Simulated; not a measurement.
# As2S3 (layers cut from the bulk crystal): band gap by G0W0 on PBE, part 2 of 2

Aim: the quasiparticle gap of As2S3 (layers cut from the bulk crystal), starting from PBE.

PBE, then G0W0 on it, plane waves, PAW. Known limits of the many-body steps: finite bands, screening cutoff and k mesh; no spin-orbit coupling in G0W0; screening cutoff under 40 eV in some runs; crude mesh.

So far: The starting structure; Relaxing the structure.

## (3) Bands along the symmetry lines

Levels along a band path and on the mesh show where this functional puts the band edges.

This step: DFT, PBE, plane waves, PAW; PAW set soft_1.

The cell differs from the one that the last finished run ended in (c 32.200 → 28.300 Å).

input.yaml

```yaml
crystal:
  lattice:
    - [5.8670949069, -0.0055456999, 0.0]
    - [0.0131531213, 8.6120453409, 0.0]
    - [0.0, 0.0, 28.3]
  atoms:
    - { symbol: S, position: [0.3059733602, 0.7711506235, 0.4548372078] }
    - { symbol: S, position: [0.0618591144, 0.270539523, 0.4552225874] }
    - { symbol: As, position: [0.9578112768, 0.8769933328, 0.4720284003] }
    - { symbol: As, position: [0.4099828335, 0.376512334, 0.4722576908] }
    - { symbol: S, position: [0.8056826654, 0.6475102127, 0.4987652584] }
    - { symbol: S, position: [0.5620317576, 0.1475689086, 0.4995567702] }
    - { symbol: As, position: [0.4656035102, 0.7323182814, 0.5275858477] }
    - { symbol: As, position: [0.9030887977, 0.2315797138, 0.5280450247] }
    - { symbol: S, position: [0.0153490703, 0.9834420927, 0.5451627922] }
    - { symbol: S, position: [0.3521391439, 0.4848432675, 0.5451068032] }
  periodic: [true, true, false]
kpoints:
  mp_grid: { grid: [4, 2, 1] }
  band_path:
    path: [[0, 0, 0], [0.5, 0, 0], [0.5, 0.5, 0], [0, 0.5, 0], [0, 0, 0]]
    npoints: 10
hamiltonian:
  xc: pbe
  pseudopotentials: { kind: paw, paw: { folder: soft_1 } }
scf:
  occupations: { method: fermi_dirac, width: 0.02 }
  n_extra_bands: 7
output:
  eigenvalues: true
  forces: true
  stress: true
  write_density: true
  write_potential: true
  elf: true
  volumetric_format: npy
```

The run is started by

```
> dft run input.yaml --threads 4 --pin off --max-ram 17510MiB --backend cpu --events-out ev --progress --plain --runs-dir out
```

Numbers of over 12 decimals in the logs are rounded to 6 here.

The program printed:

```text
[...]
Crystal: 10 atoms, lattice volume = 1429.936 Å³
Basis set: ecut = 420 eV, 27981 PW (Γ), exchange–correlation on 80×120×384 points (8 copies of the dense FFT grid, shifted against one another)
Bands: 55, of which v1, the nominal top of the filled ones, is band 48 counted from 1 (47 counted from 0)
Symmetry: 1 space group operations
[...]
k-points: 6 of 8 (time reversal used)
[...]
SCF iter   1: F=—  HF=-24839.657139 eV  |F-HF|=—  |Δ(HF+E_count)|=         —  Δρ=1.69e-2  dr2=5.76e0  ethr=3.10e-3  ⟨swp⟩=10.7  Hψ=1732  notcnv=0
[...]
SCF iter  10: F=-24838.179959 eV  HF=-24838.179958 eV  |F-HF|=5.71e-9  |Δ(HF+E_count)|=   2.97e-8  Δρ=2.02e-6  dr2=6.78e-8  ethr=1.04e-10  ⟨swp⟩=24.2  Hψ=3712  notcnv=0
SCF 1 converged in 10 iterations: F = -24838.179959 eV  dr2 = 6.78e-8
[...]
NSCF: frozen V_eff on 41 k-points
WARN: The output density's exchange-correlation potential varies sharply where the density is thin. Do not read a vacuum level from v_tot or v_xc, or from such a field of the output density. On a cell that repeats whose density bears no net charge and no dipole along the vacuum's axis use v_es (v_loc + v_h of the components); under efield.dipole_correction with no amplitude use v_es + v_field, which holds any externa [...]
SCF converged after 10 iterations
Free energy (F): -24838.179959 eV
[...]
Internal energy: -24838.179959 eV  (E = F + TS)
E sigma→0 (E₀):  -24838.179959 eV
Fermi energy:    -4.524919 eV
[...]
--- Forces (eV/Å), atoms counted from 1 ---
  atom   1  S     -0.00837297    -0.00187710    -0.05769434
  atom   2  S      0.00819384    -0.00100784    -0.05840406
  atom   3  As     0.00348840    -0.00466901    -0.03515779
  atom   4  As    -0.00322277    -0.00559835    -0.03405808
  atom   5  S     -0.01909191     0.01875194    -0.00156170
  atom   6  S      0.01954231     0.01994005    -0.00277309
  atom   7  As     0.00132565    -0.01666818     0.03569164
  atom   8  As    -0.00270324    -0.01773423     0.03595722
  atom   9  S     -0.00886878     0.00443632     0.05915330
  atom  10  S      0.00971149     0.00434001     0.05883296
  max |Σ_I F_I| component: 8.64e-5 eV/Å
--- 2D stress c σ (N/m, compression-positive) ---
        0.635229      -0.000160       0.000000
       -0.000160       0.637699       0.000000
        0.000000       0.000000       0.000000
  P = ½ c Tr σ = 0.6365 N/m
--- Band table (eV; the first three rows and the last of 6) ---
  k-point 0: bands = [... 44 lower, -6.6354, -6.4013, -5.9744, -5.7945, -3.1892, -2.9991, -2.7900, -2.6526, ... 3 higher]
  k-point 1: bands = [... 44 lower, -6.2229, -6.2184, -5.9322, -5.9266, -3.1342, -3.1266, -2.7918, -2.7866, ... 3 higher]
  k-point 2: bands = [... 44 lower, -6.6548, -6.3075, -6.0230, -5.6252, -3.2968, -3.0603, -2.8771, -2.5701, ... 3 higher]
  k-point 5: bands = [... 44 lower, -6.6154, -6.6148, -6.0162, -6.0124, -3.2999, -3.2945, -2.9448, -2.9419, ... 3 higher]
```

The job ended after 70 s (4 threads of Arm Neoverse V1, shared host; peak memory 3.3 GiB; 4.5 min of CPU time).

Numbers from this step:

| Property | Result |
| --- | --- |
| filled bands | 48 |
| gap | 2.175 eV |
| valence top at | k = (0.300, 0.000, 0.000) |
| conduction bottom at | X |
| least direct gap | 2.210 eV |
| cell height | 28.3 Å |
| thickness between outer atoms | 2.556 Å |
| ionisation potential (top face) | 5.604 eV |
| electron affinity (top face) | 3.429 eV |

Over mesh and path the gap is 2.175 eV, from k = (0.300, 0.000, 0.000) to k = (0.500, 0.000, 0.000). The least direct gap found is 2.210 eV, at k = (0.500, 0.000, 0.000). On the 4×2×1 mesh alone the same run gives 2.184 eV, so that mesh misses an edge of PBE: 2.184 − 2.175 = +0.009 eV. The program's warnings for this run: xc potential rough in thin density.

The electronic bands at the labelled points (eV, zero at the top of the highest nominally filled band):

```tsv
point	band 45	band 46	band 47	band 48	band 49	band 50	band 51	band 52
Γ	-1.02	-0.79	-0.36	-0.18	2.43	2.62	2.83	2.96
X	-0.97	-0.83	-0.41	-0.03	2.17	2.55	2.70	3.01
S	-1.00	-1.00	-0.40	-0.40	2.32	2.32	2.67	2.67
Y	-0.61	-0.60	-0.32	-0.31	2.48	2.49	2.82	2.83
Γ	-1.02	-0.79	-0.36	-0.18	2.43	2.62	2.83	2.96
```

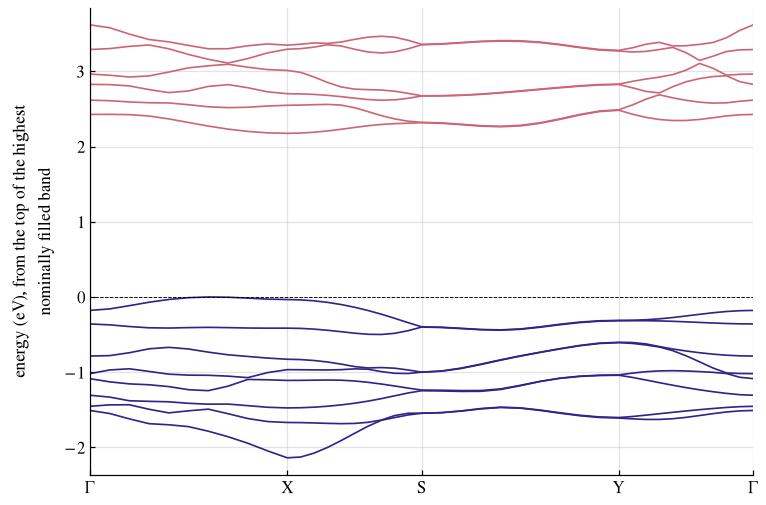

Electronic bands along the path; lines of filled and empty bands in two colours.

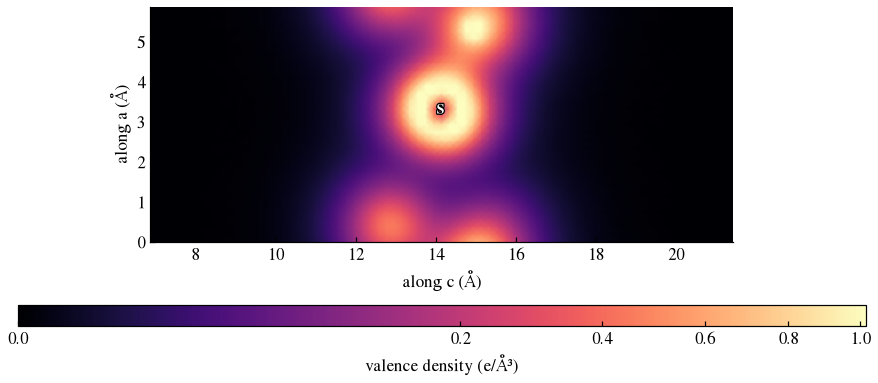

Valence density in the ca plane at fractional y = 0.148, with atoms of S within 0.2 Å of it. It is the smooth field of the valence electrons, not physical close to the nuclei. The colour scale is stretched toward low values. The far vacuum is left out of the map.

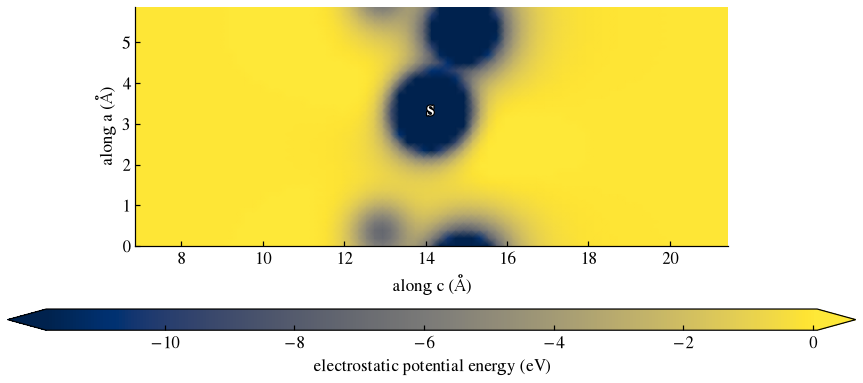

Electrostatic potential energy in the ca plane at fractional y = 0.148, with atoms of S within 0.2 Å of it. With pseudopotentials it is smooth inside the atoms' cores, unlike the true potential. The far vacuum is left out of the map.

## (4) G0W0 on the 2×2×1 mesh

G0W0 replaces the xc potential by a self-energy built once from the orbitals of the start. Levels are corrected in the window of bands that the input names, at points of the mesh.

This step: G0W0 on PBE, plane waves, PAW; PAW set soft_1.

input.yaml, the sections that differ from step 3:

```yaml
kpoints:
  mp_grid: { grid: [2, 2, 1] }
scf:
  occupations: { method: fixed }
  convergence: { dr2_threshold: 1.0e-10 }
gw:
  n_empty_bands: 980
  ecut_chi: 45.0
  qp_bands: [v3, c3]
  qp_kpoints: band_edges
  screening: { model: contour_deformation }
# crystal, hamiltonian: as in step 3
# output: removed
```

The program printed:

```text
[...]
Crystal: 10 atoms, lattice volume = 1429.936 Å³
Basis set: ecut = 420 eV, 27981 PW (Γ)
Bands: 58, of which v1, the nominal top of the filled ones, is band 48 counted from 1 (47 counted from 0)
Symmetry: 1 space group operations
[...]
k-points: 4
[...]
SCF iter   1: F=—  HF=-24839.689636 eV  |F-HF|=—  |Δ(HF+E_count)|=         —  Δρ=1.68e-2  dr2=5.62e0  ethr=3.10e-3  ⟨swp⟩=7.5  Hψ=1008  notcnv=0  defer=32
[...]
SCF iter  14: F=-24838.227739 eV  HF=-24838.227739 eV  |F-HF|=2.00e-10  |Δ(HF+E_count)|=  2.95e-10  Δρ=5.68e-8  dr2=8.65e-11  ethr=1.00e-12  ⟨swp⟩=18.2  Hψ=1082  notcnv=0
SCF 1 converged in 14 iterations: F = -24838.227739 eV  dr2 = 8.65e-11
[...]
G₀W₀ screening: q 1/4
[... further progress lines ...]
[...]
SCF converged after 14 iterations
Free energy (F): -24838.227739 eV
[...]
Internal energy: -24838.227739 eV  (E = F + TS)
E sigma→0 (E₀):  -24838.227739 eV
Fermi energy:    -5.654421 eV
[...]
--- Band table (eV) ---
  k-point 0: bands = [... 44 lower, -6.6358, -6.4065, -5.9776, -5.7992, -3.1917, -3.0025, -2.7928, -2.6565, ... 6 higher]
  k-point 1: bands = [... 44 lower, -6.2278, -6.2232, -5.9358, -5.9303, -3.1369, -3.1293, -2.7950, -2.7896, ... 6 higher]
  k-point 2: bands = [... 44 lower, -6.5861, -6.4444, -6.0336, -5.6544, -3.4439, -3.0695, -2.9182, -2.6059, ... 6 higher]
  k-point 3: bands = [... 44 lower, -6.6195, -6.6189, -6.0198, -6.0158, -3.3026, -3.2972, -2.9476, -2.9447, ... 6 higher]
  ° read free of the cell's end (the report's vacuum.weakly_bound_levels)
--- G₀W₀: contour deformation, 6 samples at zero and on the imaginary axis and 1 off it, 4 q-points, 980 empty bands' worth ---
  eigenvalues of the whole cell's RPA ε∞ on this k-mesh (on a slab, of 1 + 4πα/V) = 1.1332, 1.9842, 1.9886; static W/v taken at q = 0 is 0.667169
  gw.qp_kpoints: band_edges: 4 of 4 stored k-points solved, in 1 pass; an edge of the gap read off the rows below is read off those points alone
    ik  band        ε_KS         Σx   Σc(E_QP)       V_xc       Z   E_QP_lin       E_QP  E_QP is
     0    46     -6.4065   -17.4676     2.3959   -14.4316  0.7272    -7.0593    -7.0465  root
     0    47     -5.9776   -17.6433     2.2815   -14.7721  0.7317    -6.5773    -6.5673  root
     0    48     -5.7992   -17.5113     1.9834   -14.9928  0.7385    -6.3416    -6.3342  root
     0    49     -3.1917    -8.5571    -3.0487   -12.6218  0.7677    -2.1484    -2.1758  root
     0    50     -3.0025    -9.0431    -3.1107   -13.1900  0.7607    -1.9379    -1.9663  root
     0    51     -2.7928    -8.4623    -3.2372   -12.7547  0.7587    -1.7051    -1.7376  root
     1    46     -6.2232   -17.7620     2.2052   -14.9803  0.7347    -6.8088    -6.7997  root
     1    47     -5.9358   -17.5657     2.1301   -14.8730  0.7357    -6.5071    -6.4984  root
     1    48     -5.9303   -17.5657     2.1244   -14.8795  0.7358    -6.5007    -6.4920  root
     1    49     -3.1369    -8.8354    -3.1325   -12.9992  0.7646    -2.0779    -2.1056  root
     1    50     -3.1293    -8.8477    -3.1356   -13.0163  0.7646    -2.0685    -2.0964  root
     1    51     -2.7950    -8.5869    -3.1483   -12.7994  0.7623    -1.6972    -1.7308  root
     2    46     -6.4444   -17.3908     2.0840   -14.7247  0.7351    -7.0361    -7.0265  root
     2    47     -6.0336   -17.9913     2.4039   -15.0024  0.7294    -6.6285    -6.6186  root
     2    48     -5.6544   -17.8630     2.2122   -15.0926  0.7352    -6.2209    -6.2126  root
     2    49     -3.4439    -8.6087    -3.0654   -12.7369  0.7666    -2.3513    -2.3811  root
     2    50     -3.0695    -9.1780    -3.1531   -13.4111  0.7628    -1.9586    -1.9895  root
     2    51     -2.9182    -8.6394    -3.2408   -12.9211  0.7628    -1.8478    -1.8772  root
     3    46     -6.6189   -17.3092     2.3568   -14.3193  0.7278    -7.2647    -7.2520  root
     3    47     -6.0198   -17.7641     2.3646   -14.8031  0.7291    -6.6268    -6.6162  root
     3    48     -6.0158   -17.7694     2.3695   -14.8025  0.7290    -6.6238    -6.6131  root
     3    49     -3.3026    -9.1149    -3.0625   -13.2352  0.7662    -2.2158    -2.2448  root
     3    50     -3.2972    -9.1286    -3.0620   -13.2488  0.7661    -2.2100    -2.2390  root
     3    51     -2.9476    -8.6914    -3.1889   -12.9305  0.7608    -1.8665    -1.8974  root
```

Elapsed: 14 min, on 4 threads; peak memory 10 GiB; 54 min of CPU time.

This step gave:

```yaml
bands_summed: 1028
plane_waves_in_the_screening_matrix: 993
q_points_in_the_mesh: 4
g0w0_gap_over_the_corrected_points: 3.831 eV
k_of_the_valence_top: -0.5, 0, 0
k_of_the_conduction_bottom: -0.5, 0, 0
starting_gap_on_the_mesh: 2.211 eV
z_at_the_valence_top: 0.7352
z_at_the_conduction_bottom: 0.7666
least_direct_g0w0_gap_over_the_corrected_points: 3.831 eV
```

Over all 4 irreducible mesh points the G0W0 gap is 3.831 eV, direct, at k = (-0.500, 0.000, 0.000). The PBE gap of this run on the mesh is 2.211 eV. The two states that bound the G0W0 gap lie that far apart at the start, so the correction of the gap is 3.831 − 2.211 = +1.620 eV. The start of this run differs from the step before in mesh (4×2×1 and 2×2×1).

Labels follow the order of the start: v1 is the top filled band, c1 the lowest empty one; levels that stay degenerate share a row, the window can cut a multiplet, doubted levels are not marked in this list, bands outside the window were not corrected, and the list may be a part of the corrected levels. Levels before and after the correction, in eV, zero at the valence-band top of each column:

```tsv
	conduction bottom	valence top
Kohn-Sham	2.21	0.00
G0W0	3.83	0.00
```

```tsv
	level	occupation	energy (eV)
Kohn-Sham	(-0.5 0 0) v3	2	-0.790
Kohn-Sham	(-0.5 0 0) v2	2	-0.379
Kohn-Sham	(-0.5 0 0) v1	2	0.000
Kohn-Sham	(-0.5 0 0) c1	0	2.211
Kohn-Sham	(-0.5 0 0) c2	0	2.585
Kohn-Sham	(-0.5 0 0) c3	0	2.736
G0W0	(-0.5 0 0) v3	2	-0.814
G0W0	(-0.5 0 0) v2	2	-0.406
G0W0	(-0.5 0 0) v1	2	0.000
G0W0	(-0.5 0 0) c1	0	3.831
G0W0	(-0.5 0 0) c2	0	4.223
G0W0	(-0.5 0 0) c3	0	4.335
```

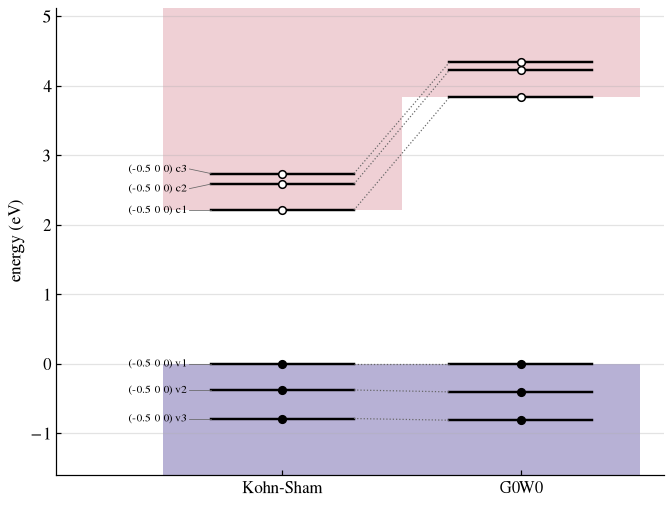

Levels before and after the correction. Shaded: valence and conduction bands. Filled marks are occupied levels, open marks empty ones.

The parts of the quasiparticle energy for the two states that bound the G0W0 gap, in eV on the run's own scale (QP = start + Σx + Σc − Vxc, with Σc at the quasiparticle energy):

```tsv
edge	k	band	start	Σx	Σc	Vxc	Z	QP
valence top	(-0.500, 0.000, 0.000)	48	−5.654	−17.863	2.212	−15.093	0.735	−6.213
conduction bottom	(-0.500, 0.000, 0.000)	49	−3.444	−8.609	−3.065	−12.737	0.767	−2.381
```

## (5) Side by side

Each gap is the least one over the points named; times are wall times on shared hosts, not benchmarks. A G0W0 time includes the run's own self-consistent start. Rows marked * are further runs, not shown as steps, whose inputs differ from the G0W0 step on the same start in the columns given; solver thresholds can differ too. Symmetry makes (0.500, 0.000, 0.000) and (-0.500, 0.000, 0.000) one point.

```tsv
level	mesh	files, cutoff	bands summed, screening	points	gap (eV)	valence top	conduction bottom	least direct gap (eV)	time
PBE	4×2×1	soft_1 PAW, 420 eV	-	mesh and path	2.175	(0.300, 0.000, 0.000)	(0.500, 0.000, 0.000)	2.210	70 s
G0W0@PBE*	2×2×1	soft_1 PAW, 420 eV	209, 13.5 eV	all 4 irreducible mesh points	3.943	(-0.500, 0.000, 0.000)	(-0.500, 0.000, 0.000)	3.943	70 s
G0W0@PBE*	2×2×1	soft_1 PAW, 420 eV	503, 27 eV	all 4 irreducible mesh points	3.814	(-0.500, 0.000, 0.000)	(-0.500, 0.000, 0.000)	3.814	3.5 min
G0W0@PBE	2×2×1	soft_1 PAW, 420 eV	1028, 45 eV	all 4 irreducible mesh points	3.831	(-0.500, 0.000, 0.000)	(-0.500, 0.000, 0.000)	3.831	14 min
```

## (6) Summary of results

| Item | Value |
| --- | --- |
| PBE gap over mesh and path | 2.175 eV, from k = (0.300, 0.000, 0.000) to k = (0.500, 0.000, 0.000) |
| G0W0@PBE gap over all 4 irreducible mesh points | 3.831 eV, direct, at k = (-0.500, 0.000, 0.000) |
| GW settings | 2×2×1 mesh, 980 empty bands, screening to 45 eV, PAW set soft_1 files |
| known limits | finite bands, screening cutoff and k mesh; no spin-orbit coupling in G0W0; screening cutoff under 40 eV in some runs; crude mesh |

Over all 4 irreducible mesh points the G0W0 gap is 3.831 eV, direct, at k = (-0.500, 0.000, 0.000). The PBE gap of this run on the mesh is 2.211 eV. The two states that bound the G0W0 gap lie that far apart at the start, so the correction of the gap is 3.831 − 2.211 = +1.620 eV. The valence state moves by −6.213 − (−5.654) = −0.559 eV and the conduction state by −2.381 − (−3.444) = +1.063 eV, on the run's own scale; with 209 bands the edge states move by −0.263 and +1.470 eV, so the split between the edges depends on the bands and cutoff. Over mesh and path, PBE puts the valence top at k = (0.300, 0.000, 0.000), where no G0W0 correction was computed. The G0W0 gap over the whole zone is therefore not known from this run; at its settings it can only be equal to or under the 3.831 eV found, and no correction is carried over from another point. For the start itself the gap is 2.175 eV over mesh and path and 2.211 eV on the mesh of the G0W0 run, in runs that differ in mesh (4×2×1 and 2×2×1). From 209 bands and 13.5 eV to 1028 bands and 45 eV the gap moves by 3.831 − 3.943 = −0.112 eV (rung by rung 3.943, 3.814, 3.831 eV); bands and screening cutoff rise together, so their parts are not told apart. The gap turns back along the series (3.943, 3.814, 3.831 eV), so no line is drawn and the limit is not known. The G0W0 runs are scalar-relativistic. No pair of G0W0 runs that differ in the mesh alone is shown (2×2×1 is a supercell whose nearest images lie 12 Å apart), so the error from the mesh is not known here. G0W0 is shown with one set of atomic data (soft_1 PAW), so the error from the files is not known here. A screening cutoff under 40 eV is crude: G0W0@PBE with 209 bands at 13.5 eV and G0W0@PBE with 503 bands at 27 eV. The 2×2×1 mesh is crude for this cell: the images of its supercell lie only 12 Å apart. Failed or unusable runs on PBE in this series, left out of the table: PBE+SOC (4×2×1 mesh, soft_1 PAW files, 420 eV) reached its time limit after 6.8 min.

[Paths, hosts, dates, memory and timing lines, banners, echoed tables and standing remarks are left out of the program output.]

[Logs are printed without paths, hosts, clocks, repeated set-up lines and the standing remarks that a program may print on its own settings, such as how far it seeks lower states.]

[Runs of the session that timed out or met a known fault of the program may be left out.]

[Cells called generated may have been cut or substituted from an entry of the Crystallography Open Database or the Materials Project.]

[Hosts, paths, dates, database ids (printed as entryN), source tags and the programs' standing remarks are cut or masked in the printed files.]
